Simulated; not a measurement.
# Monolayer T-TaS2: surface electronic structure, part 2 of 3

Wanted: the bands by layer, the work function or ionisation potential, and valence spectra of monolayer T-TaS2. The plain 1×1 cell leaves out the charge-density wave that the real sheet forms.

DFT, PBEsol, plane-wave PAW, default files, scalar-relativistic (the session's first sound run).

So far, work function, upper face (eV): step 2 (relaxation) 5.07.

## 3. Bands by layer

The main run: bands along the zone's path, the projected DOS and the planar potential.

Input file input.yaml:

```yaml
crystal:
  lattice:
    - [3.3598245401, 0.0, 0.0]
    - [-1.67991227, 2.9096934039, 0.0]
    - [0.0, 0.0, 18.0472455731]
  atoms:
    - { symbol: S, position: [0.6666666667, 0.3333333333, 0.5839388331] }
    - { symbol: Ta, position: [0.0, 0.0, 0.4999839036], spin: -0.6 }
    - { symbol: S, position: [0.3333333333, 0.6666666667, 0.4160323853] }
magnetization:
  spin_polarized: true
kpoints:
  mp_grid: { grid: [12, 12, 1] }
scf:
  occupations: { method: fermi_dirac, width: 0.05 }
  n_extra_bands: 8
hamiltonian:
  xc: pbesol
  pseudopotentials: { kind: paw }
output:
  forces: true
  write_potential: true
  volumetric_format: []
  efg: { contact_densities: true }
  dos:
    projected: true
    de: 0.05
    e_range: [-30, 12]
    method: { smearing: { sigma: 0.15, scheme: gaussian } }
  eigenstates:
    kpoints:
      - [0.33333333, 0.33333333, 0.0]
      - [0.31666667, 0.31666667, 0.0]
      - [0.3, 0.3, 0.0]
      - [0.28333333, 0.28333333, 0.0]
      - [0.26666667, 0.26666667, 0.0]
      - [0.25, 0.25, 0.0]
      # [... 40 more points ...]
      - [0.36666667, 0.26666667, 0.0]
      - [0.35, 0.3, 0.0]
    e_range: [-8.0, 4.0]
    unfold:
      supercell_matrix: [[1, 0, 0], [0, 1, 0], [0, 0, 1]]
      layers:
        axis: 3
        edges: [0.193935, 0.436671, 0.457766, 0.542234, 0.563329, 0.806065]
```

The run is started by

```sh
$ dft run input.yaml --threads 2 --pin off --max-ram 4096MiB --backend cpu --events-out ev --progress --plain --runs-dir out
```

Numbers of over 12 decimals in the logs are rounded to 6 here.

What it wrote:

```text
Warning: the atoms were moved onto the symmetric positions of the space group found under crystal.symmetry.tolerance 1.0e-5 (fractional; no operation is sought that the atoms, as they stand in a round, miss by more than twice it, and no atom is moved by as much as it), and the run uses the moved positions. Before a round's move an operation carried an atom to 4.10e-5 Å from where it should land, the largest such dist [...]
[...]
Ta: output.efg is read without spin–orbit coupling, which moves field gradients at and beside such atoms by some per cent and up to a factor of two; PAW files take it under magnetization.noncollinear and magnetization.spin_orbit
[...]
Crystal: 3 atoms, lattice volume = 176.431 Å³
Basis set: ecut = 420 eV, 3517 PW (Γ), exchange–correlation on 48×48×250 points (8 copies of the dense FFT grid, shifted against one another)
Bands: 21, of which v1, the nominal top of the filled ones, is band 13 counted from 1 (12 counted from 0)
Symmetry: 12 space group operations
[...]
k-points: 19 of 144
[...]
Starting moments: Σ|m| = 0.6 μB on 1 of 3 sites
[...]
SCF iter   1: F=—  HF=-11580.187845 eV  |F-HF|=—  |Δ(HF+E_count)|=         —  Δρ=1.61e-2 (↑1.24e-2 ↓1.61e-2)  dr2=1.64e0  dr2_m=3.76e-2  M=-0.100 μB ∫|m|=0.119 μB  β_m=0.30  ethr=3.10e-3  ⟨swp⟩=8.9  Hψ=5468  notcnv=0  defer=7
[...]
SCF iter  10: F=-11579.514923 eV  HF=-11579.514923 eV  |F-HF|=1.78e-10  |Δ(HF+E_count)|=   2.74e-9  Δρ=5.38e-8 (↑5.11e-8 ↓5.38e-8)  dr2=7.11e-12  dr2_m=2.32e-12  M=-0.000 μB ∫|m|=0.000 μB  ethr=1.92e-12  ⟨swp⟩=15.0  Hψ=5976  notcnv=0
SCF 1 converged in 10 iterations: F = -11579.514923 eV  dr2 = 7.11e-12
[...]
NSCF: frozen V_eff on 48 k-points
SCF converged after 10 iterations
Magnetization: -0.0000 μB (12.5000 up, 12.5000 down)
Absolute magnetization: 0.0000 μB (∫|ρ↑−ρ↓|, with the PAW one-centre terms)
[...]
Per-site moments (μB) at R_I (Å): [(-1.6449017067827065e-7, 1.015321), (4.6606622605545826e-8, 1.015321), (-1.6449017068768585e-7, 1.015321)]
Free energy (F): -11579.514923 eV
[...]
Internal energy: -11579.501757 eV  (E = F + TS)
E sigma→0 (E₀):  -11579.508340 eV
Entropy (-TS):   -0.013166 eV (-4.389 meV/atom)
Fermi energy:    0.001952 eV
[...]
--- Forces (eV/Å), atoms counted from 1 ---
  atom   1  S      0.00000000     0.00000000     0.04379345
  atom   2  Ta     0.00000000     0.00000000     0.00000000
  atom   3  S     -0.00000000    -0.00000000    -0.04379345
  max |Σ_I F_I| component: 2.63e-31 eV/Å
--- PAW observables at the nuclei: V_zz in 10²¹ V/m², potentials from the cell's mean, atoms counted from 1 ---
  atom   1  S  V_zz =    -1.740791   η = 0.0000   by run symmetry: allowed
            electrostatic potential = -1625.314798 V   contact ρ = 19702.485329 e/Å³   contact ρ_s (e/Å³): all electrons +0.000001, valence +0.000001
  atom   2  Ta V_zz =   -17.147883   η = 0.0000   by run symmetry: allowed
[...]
atom   3  S  V_zz =    -1.740791   η = 0.0000   by run symmetry: allowed
[...]
--- Band table (eV; the first three rows and the last of 38) ---
  k-point 0 ↑: bands = [... 9 lower, -2.6278, -0.7620, -0.7620, 0.0515, 0.0515, 0.4219, 4.0635, 4.0635, ... 4 higher]
  k-point 1 ↑: bands = [... 9 lower, -2.3551, -1.5864, -1.1899, 0.1177, 0.5095, 0.7237, 3.6915, 4.0237, ... 4 higher]
  k-point 2 ↑: bands = [... 9 lower, -2.9183, -2.0379, -1.7296, -0.1399, 1.1311, 1.2129, 3.3112, 4.0068, ... 4 higher]
  k-point 18 ↓: bands = [... 9 lower, -3.6237, -3.6237, -3.4685, 1.2989, 1.6488, 1.6488, 4.3837, 4.3837, ... 4 higher]
```

Elapsed: 5.9 s, on 2 threads of AMD EPYC 9R45, shared host; peak memory 0.59 GiB; 11 s of CPU time.

In the SCF lines HF is the Harris–Foulkes energy and dr2 the Hartree energy of the density residual, in eV; the loop may stop once dr2 is under the threshold and the program's other checks hold. Hψ counts applications of the Hamiltonian.

Numbers from this step:

- free energy: -11579.5149 eV
- energy at zero smearing: -11579.5083 eV
- Fermi energy: 0.001952 eV
- symmetry operations: 12
- zero of energy: Fermi level
- share of occupied states in no projected shell: 0.0116 of the occupied states in the window
- DOS at the Fermi level: 1.579 states/eV/cell
- work function, upper face: 5.069 eV
- work function, lower face: 5.069 eV

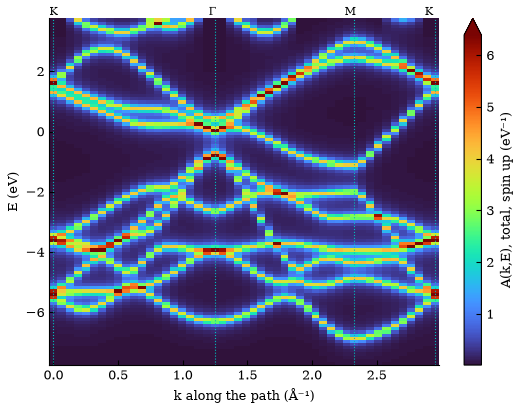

A(k,E), total, spin up over k along the path and E. Zero: Fermi level.

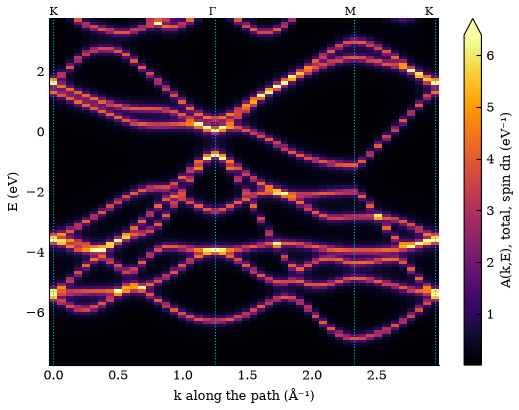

A(k,E), total, spin dn over k along the path and E. Zero: Fermi level.

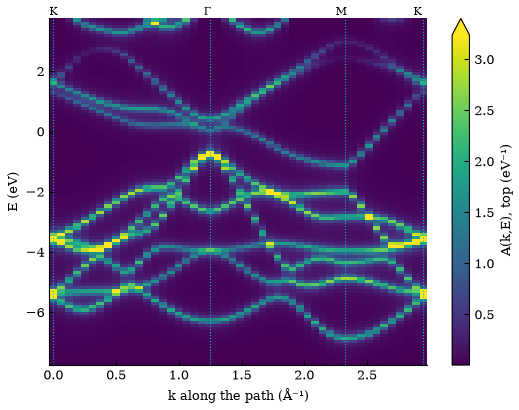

A(k,E), top over k along the path and E. Zero: Fermi level.

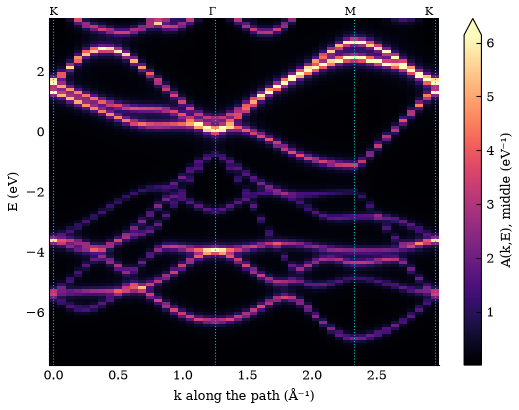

A(k,E), middle over k along the path and E. Zero: Fermi level.

Peaks of A(k,E) at the labelled points: for each region the eleven nearest the zero at most, each over 6 % of that point's highest, and the highest may be left out; weight and spread sum the levels within three half widths or 0.3 eV, so near peaks share levels. Peaks of the spectral function, the first 40 of 59 rows:

| point | weight on | E (eV) | A (1/eV) | weight near the peak | rms spread of levels (eV) |
| --- | --- | --- | --- | --- | --- |
| K | total | -5.5 | 11.09 | 6 | 0.08 |
| K | total | -5.36 | 17.25 | 6 | 0.08 |
| K | total | -3.62 | 17.66 | 6 | 0.073 |
| K | total | 1.3 | 8.76 | 2 | 0 |
| K | total | 1.64 | 16.22 | 4 | 0 |
| K | top | -5.5 | 3.303 | 1.673 | 0.082 |
| K | top | -5.36 | 4.59 | 1.673 | 0.082 |
| K | top | -3.62 | 4.969 | 1.855 | 0.077 |
| K | top | -3.48 | 4.057 | 1.855 | 0.077 |
| K | top | 1.3 | 0.593 | 0.117 | 0 |
| K | top | 1.64 | 2.508 | 0.628 | 0 |
| K | middle | -5.34 | 4.392 | 1.348 | 0.069 |
| K | middle | -3.62 | 5.773 | 1.565 | 0.045 |
| K | middle | 1.3 | 6.146 | 1.428 | 0 |
| K | middle | 1.64 | 9.563 | 2.346 | 0 |
| Γ | total | -6.28 | 7.95 | 2 | 0 |
| Γ | total | -3.96 | 15.96 | 4 | 0 |
| Γ | total | -2.62 | 7.951 | 2 | 0 |
| Γ | total | -0.76 | 16.09 | 4 | 0 |
| Γ | total | 0.04 | 16.2 | 4 | 0 |
| Γ | total | 0.42 | 8.751 | 2 | 0 |
| Γ | top | -6.28 | 1.919 | 0.483 | 0 |
| Γ | top | -3.96 | 2.666 | 0.667 | 0 |
| Γ | top | -2.62 | 2.369 | 0.598 | 0 |
| Γ | top | -0.76 | 5.927 | 1.487 | 0 |
| Γ | top | 0.06 | 1.268 | 0.288 | 0 |
| Γ | top | 0.42 | 1.848 | 0.444 | 0 |
| Γ | middle | -6.28 | 3.579 | 0.901 | 0 |
| Γ | middle | -3.96 | 7.58 | 1.903 | 0 |
| Γ | middle | -2.62 | 1.625 | 0.404 | 0 |
| Γ | middle | -0.76 | 1.289 | 0.293 | 0 |
| Γ | middle | 0.04 | 10.78 | 2.715 | 0 |
| Γ | middle | 0.42 | 3.149 | 0.668 | 0 |
| M | total | -6.86 | 7.96 | 2 | 0 |
| M | total | -4.88 | 8.227 | 2 | 0 |
| M | total | -4.36 | 8.47 | 2 | 0 |
| M | total | -3.96 | 8.385 | 2 | 0 |
| M | total | -2.84 | 8.089 | 2 | 0 |
| M | total | -2 | 8.13 | 2 | 0 |
| M | total | -1.12 | 8.06 | 2 | 0 |

The DOS has structure finer than the step of the table below, so its rows give means over 1 eV, whole bins alone (the curve runs from -16.6 to 5.08 eV). Peaks (eV: height): total -13.1: 5.01, -5.1: 4.19, -3.9: 6.01, 5.0: 3.29; S 3p -5.1: 2.97, -3.9: 3.76, -2.7: 2.68, -2.0: 2.24; Ta 5d -3.9: 1.98, 1.7: 1.79, 2.3: 2.33, 2.7: 2.15; S 3s -13.1: 4.03; Ta 6p* 3.8: 0.383, 5.0: 1.34.

* holds the states left over by the projection beside any projected weight of its own. Table of DOS by E, zero at the Fermi level; means over each step; values in states/eV/cell:

| E (eV) | total | S 3p | Ta 5d | S 3s | Ta 6p* | Ta 6s |
| --- | --- | --- | --- | --- | --- | --- |
| -16 | 0 | 0 | 0 | 0 | 0 | 0 |
| -15 | 0.145 | 0.00357 | 1.4e-4 | 0.0841 | 3.5e-4 | 0.0569 |
| -14 | 0.704 | 0.0246 | 0.0240 | 0.470 | 0.00548 | 0.179 |
| -13 | 3.10 | 0.0488 | 0.404 | 2.53 | 0.0274 | 0.0855 |
| -12 | 0.0513 | 8.2e-4 | 0.00184 | 0.0474 | 6.9e-4 | 3.0e-4 |
| -11 | 0 | 0 | 0 | 0 | 0 | 0 |
| -10 | 0 | 0 | 0 | 0 | 0 | 0 |
| -9 | 0 | 0 | 0 | 0 | 0 | 0 |
| -8 | 0 | 0 | 0 | 0 | 0 | 0 |
| -7 | 0.285 | 0.162 | 0.0772 | 0.00522 | 0.00361 | 0.0377 |
| -6 | 1.41 | 0.817 | 0.367 | 0.0800 | 0.0201 | 0.131 |
| -5 | 2.63 | 1.79 | 0.651 | 0.0679 | 0.0601 | 0.0652 |
| -4 | 3.67 | 2.33 | 1.13 | 0.121 | 0.0631 | 0.0288 |
| -3 | 2.19 | 1.75 | 0.310 | 0.0624 | 0.0543 | 0.0182 |
| -2 | 1.67 | 1.42 | 0.191 | 0.0200 | 0.0341 | 0.00398 |
| -1 | 0.617 | 0.250 | 0.332 | 0.0120 | 0.0156 | 0.00643 |
| 0 | 1.31 | 0.358 | 0.892 | 0.0126 | 0.0412 | 0.00811 |
| 1 | 1.45 | 0.486 | 0.908 | 0.00200 | 0.0492 | 0.00928 |
| 2 | 1.85 | 0.348 | 1.41 | 0.00462 | 0.0523 | 0.0354 |
| 3 | 1.46 | 0.252 | 1.03 | 0.0292 | 0.0889 | 0.0614 |
| 4 | 2.20 | 0.761 | 1.05 | 0.0840 | 0.290 | 0.0130 |

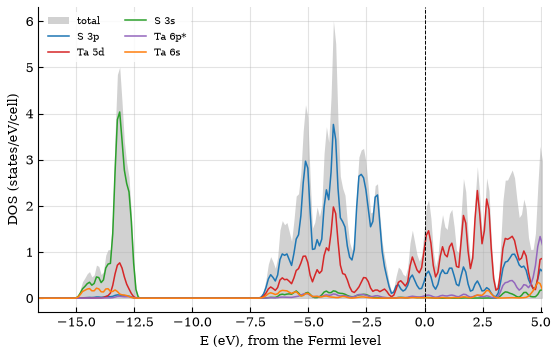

DOS, plotted against E.

This run's widths, added to any smearing of the DOS itself: Gaussian 0.15 eV, Lorentzian 0.2 eV plus 0.05 an eV of depth. Intensity against binding energy, zero at the Fermi level; values in % of the maximum within 13 eV:

| binding energy (eV) | 60 eV | 100 eV | 1486.7 eV | 9251.7 eV |
| --- | --- | --- | --- | --- |
| -1 | 1.57 | 1.45 | 1.60 | 1.09 |
| 0 | 20.4 | 12.3 | 23.6 | 16.9 |
| 1 | 20.9 | 16.2 | 22.3 | 15.2 |
| 2 | 41.3 | 56.1 | 29.4 | 12.8 |
| 3 | 47.5 | 60.2 | 37.4 | 19.5 |
| 4 | 97.0 | 97.1 | 91.2 | 56.5 |
| 5 | 64.6 | 71.0 | 57.8 | 35.9 |
| 6 | 35.2 | 36.7 | 34.5 | 25.7 |
| 7 | 9.40 | 9.68 | 9.40 | 7.27 |
| 8 | 2.75 | 2.90 | 3.06 | 2.46 |
| 9 | 2.01 | 2.13 | 2.60 | 2.30 |
| 10 | 2.27 | 2.41 | 3.37 | 3.20 |
| 11 | 3.91 | 4.17 | 6.37 | 6.31 |
| 12 | 12.9 | 13.8 | 22.1 | 22.1 |
| 13 | 59.4 | 62.3 | 102 | 102 |
| 14 | 22.2 | 24.2 | 39.2 | 42.6 |
| 15 | 6.65 | 7.40 | 11.9 | 13.5 |
| 16 | 2.35 | 2.56 | 4.04 | 4.35 |

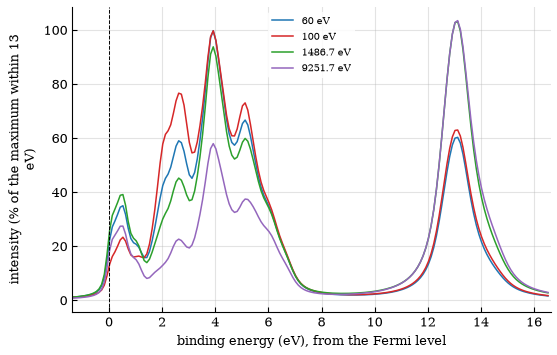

Intensity against binding energy.

Maxima picked by a test of local sharpness, so broad peaks and shoulders can be missing; peaks within 0.45 eV of a curve's cut are left out. Valence peaks, by row:

| photon energy (eV) | binding energy (eV) | height (% of the maximum within 13 eV) | main shell | its share (%) |
| --- | --- | --- | --- | --- |
| 60 | 13.1 | 60.54 | S 3s | 79.77 |
| 60 | 5.1 | 66.77 | S 3p | 55.05 |
| 60 | 3.9 | 100 | Ta 5d | 48.58 |
| 60 | 2.65 | 59.22 | S 3p | 71.09 |
| 60 | 0.5 | 35.36 | Ta 5d | 75.25 |
| 100 | 13.1 | 63.3 | S 3s | 91.31 |
| 100 | 5.1 | 73.29 | S 3p | 82.53 |
| 100 | 3.9 | 100 | S 3p | 78.73 |
| 100 | 2.65 | 77.01 | S 3p | 89.95 |
| 100 | 1.1 | 16.42 | S 3p | 69.17 |
| 100 | 0.5 | 23.41 | S 3p | 56.92 |
| 1487 | 13.1 | 103.6 | S 3s | 84.59 |
| 1487 | 5.15 | 59.97 | Ta 5d | 58.58 |
| 1487 | 3.9 | 94 | Ta 5d | 66.12 |
| 1487 | 2.65 | 45.31 | S 3p | 48.45 |
| 1487 | 0.5 | 39.61 | Ta 5d | 85.92 |
| 9252 | 13.1 | 103.8 | S 3s | 85.73 |
| 9252 | 5.15 | 37.61 | Ta 5d | 69.42 |
| 9252 | 3.9 | 58.06 | Ta 5d | 79.56 |
| 9252 | 2.65 | 22.67 | Ta 5d | 62.95 |
| 9252 | 0.5 | 27.84 | Ta 5d | 90.85 |

From the Fermi level. The planar mean, electrostatic potential by z:

| z (Å) | planar mean, electrostatic potential (eV) |
| --- | --- |
| 0 | 5.07 |
| 1 | 5.07 |
| 2 | 5.07 |
| 3 | 5.07 |
| 4 | 5.07 |
| 5 | 5.05 |
| 6 | 4.69 |
| 7 | -3.10 |
| 8 | -7.48 |
| 9 | -16.5 |
| 10 | -7.40 |
| 11 | -3.81 |
| 12 | 4.64 |
| 13 | 5.05 |
| 14 | 5.07 |
| 15 | 5.07 |
| 16 | 5.07 |
| 17 | 5.07 |

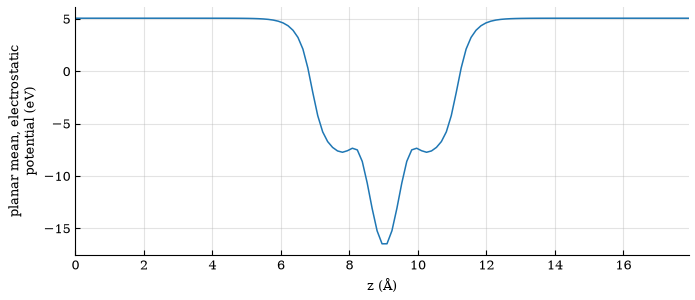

Planar mean, electrostatic potential, plotted against z.

The intensity has structure finer than the step of the table below, so its rows give means over 2 eV, whole bins alone (the curve runs from -16.6 to 1.38 eV). Peaks (eV: height): S K-beta -3.9: 100.0; S K-beta, E along x -3.8: 98.6; S K-beta, E along y -3.8: 98.6; S K-beta, E along z -4.1: 106, -2.6: 107; S L2,3 -13.0: 99.5.

Shapes are the site's partial DOS without matrix elements, which overweights lines from ligand s bands. Table of intensity by emission energy less the core level's binding energy, zero at the Fermi level; means over each step; values in % of the unpolarised maximum:

| emission energy less the core level's binding energy (eV) | S K-beta | S K-beta, E along x | S K-beta, E along y | S K-beta, E along z | S L2,3 | Ta L-beta5 |
| --- | --- | --- | --- | --- | --- | --- |
| -14 | 1.58 | 1.38 | 1.38 | 1.97 | 45.3 | 21.3 |
| -12 | 1.55 | 1.42 | 1.42 | 1.81 | 32.8 | 25.1 |
| -10 | 1.94 | 1.99 | 1.99 | 1.85 | 2.35 | 28.1 |
| -8 | 6.42 | 7.06 | 7.06 | 5.12 | 0.951 | 44.6 |
| -6 | 46.3 | 49.3 | 49.3 | 40.1 | 3.79 | 77.9 |
| -4 | 87.7 | 85.9 | 85.9 | 91.2 | 5.00 | 97.8 |
| -2 | 61.7 | 57.2 | 57.2 | 70.8 | 1.90 | 81.1 |
| 0 | 12.1 | 10.8 | 10.8 | 14.0 | 0.597 | 56.0 |

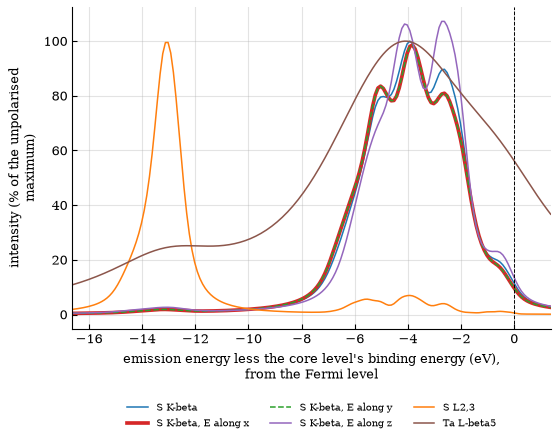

Intensity against emission energy less the core level's binding energy.

The spectra weight each projected shell by its atomic cross section (Dirac–Hartree–Slater) and angular factor, for linear light with the analyser at 30° from the polarisation. Broadening, on top of any smearing of the DOS itself: a Gaussian of 0.15 eV and a Lorentzian of 0.2 eV plus 0.05 times the binding energy (full widths), Fermi edge at 300 K. Each atom is damped by exp[−depth/(λ cos θ)], θ = 60° from the normal, λ from the universal curve. The files freeze Ta 4f, so the spectra stop above those lines. Curves are cut 10 eV under the photon energy, above any shell that the free atom's threshold puts out of reach, or at the lower edge of the window: 16.6 eV at 60 eV, 16.6 eV at 100 eV, 16.6 eV at 1486.7 eV and 16.6 eV at 9251.7 eV. A star in tables and legends marks shells that hold the states left over by the projection (1.2 % of the filled ones), a stand-in for orbitals that the files don't project on. Dipole terms alone, which is rough above 3 keV; no background, satellites or final-state effects.

Share of each shell in the spectrum's area (%), by photon energy:

| shell | 60 eV | 100 eV | 1486.7 eV | 9251.7 eV |
| --- | --- | --- | --- | --- |
| S 3s | 23.2 | 26.2 | 37.7 | 48.8 |
| S 3p | 39.6 | 61.4 | 18.5 | 3.3 |
| Ta 6s | 0.2 | 0.3 | 1.5 | 7.1 |
| Ta 5d | 36.9 | 12.2 | 42.1 | 39.9 |

Cross sections used, in Mb an electron:

| shell | 60 eV | 100 eV | 1486.7 eV | 9251.7 eV |
| --- | --- | --- | --- | --- |
| S 3s | 0.19 | 0.12 | 9.8e-4 | 1.0e-5 |
| S 3p | 0.18 | 0.13 | 2.5e-4 | 5.0e-7 |
| Ta 6s | 0.013 | 0.0085 | 2.3e-4 | 8.5e-6 |
| Ta 5d | 0.43 | 0.059 | 0.0012 | 1.0e-5 |

Regions along c: top from 10.2 to 14.5 Å, middle from 8.3 to 9.8 Å.

States with weight above 0.08 nearest the zero at K of the zone, within the window kept, -6.9 to 4.0 eV (levels that the program groups as degenerate share a row):

| E (eV) | weight, total | weight, top | weight, middle | spin |
| --- | --- | --- | --- | --- |
| -5.35 | 2.00 | 0.52 | 0.53 | down |
| -5.35 | 2.00 | 0.52 | 0.53 | up |
| -3.63 | 2.00 | 0.54 | 0.71 | down |
| -3.63 | 2.00 | 0.54 | 0.71 | up |
| -3.47 | 1.00 | 0.39 | 0.07 | down |
| -3.47 | 1.00 | 0.39 | 0.07 | up |
| 1.30 | 1.00 | 0.06 | 0.71 | down |
| 1.30 | 1.00 | 0.06 | 0.71 | up |
| 1.65 | 2.00 | 0.31 | 1.17 | down |
| 1.65 | 2.00 | 0.31 | 1.17 | up |

States with weight above 0.08 nearest the zero at Γ of the zone, within the window kept, -6.9 to 4.0 eV (levels that the program groups as degenerate share a row):

| E (eV) | weight, total | weight, top | weight, middle | spin |
| --- | --- | --- | --- | --- |
| -3.96 | 2.00 | 0.33 | 0.95 | down |
| -3.96 | 2.00 | 0.33 | 0.95 | up |
| -2.63 | 1.00 | 0.30 | 0.20 | down |
| -2.63 | 1.00 | 0.30 | 0.20 | up |
| -0.76 | 2.00 | 0.74 | 0.15 | down |
| -0.76 | 2.00 | 0.74 | 0.15 | up |
| 0.05 | 2.00 | 0.14 | 1.36 | down |
| 0.05 | 2.00 | 0.14 | 1.36 | up |
| 0.42 | 1.00 | 0.22 | 0.33 | down |
| 0.42 | 1.00 | 0.22 | 0.33 | up |

States with weight above 0.08 nearest the zero at M of the zone, within the window kept, -6.9 to 4.0 eV (levels that the program groups as degenerate share a row):

| E (eV) | weight, total | weight, top | weight, middle | spin |
| --- | --- | --- | --- | --- |
| -2.83 | 1.00 | 0.30 | 0.26 | down |
| -2.83 | 1.00 | 0.30 | 0.26 | up |
| -2.00 | 1.00 | 0.35 | 0.12 | down |
| -2.00 | 1.00 | 0.35 | 0.12 | up |
| -1.12 | 1.00 | 0.20 | 0.42 | down |
| -1.12 | 1.00 | 0.20 | 0.42 | up |
| 2.44 | 1.00 | 0.01 | 0.91 | down |
| 2.44 | 1.00 | 0.01 | 0.91 | up |
| 2.99 | 1.00 | 0.04 | 0.80 | down |
| 2.99 | 1.00 | 0.04 | 0.80 | up |

The largest force component on a free atom is 0.044 eV/Å, a little over the usual target of 0.03 eV/Å. The starting moments died away, so the state found is non-magnetic. At the Fermi level the DOS is 1.58 states/eV a cell, and on the broadened curves Ta 5d holds 70 % of the total there.

[end of part 2 of 3]

[Logs are printed without paths, hosts, clocks, repeated set-up lines and the standing remarks that a program may print on its own settings, such as how far it seeks lower states.]

[Hosts, paths, dates, database ids (printed as entryN), source tags and the programs' standing remarks are cut or masked in the printed files.]

[Maps of the electrostatic potential energy from the program leave out the sawtooth potential of an applied field or a dipole correction, so their vacuum need not be flat; work functions include it.]
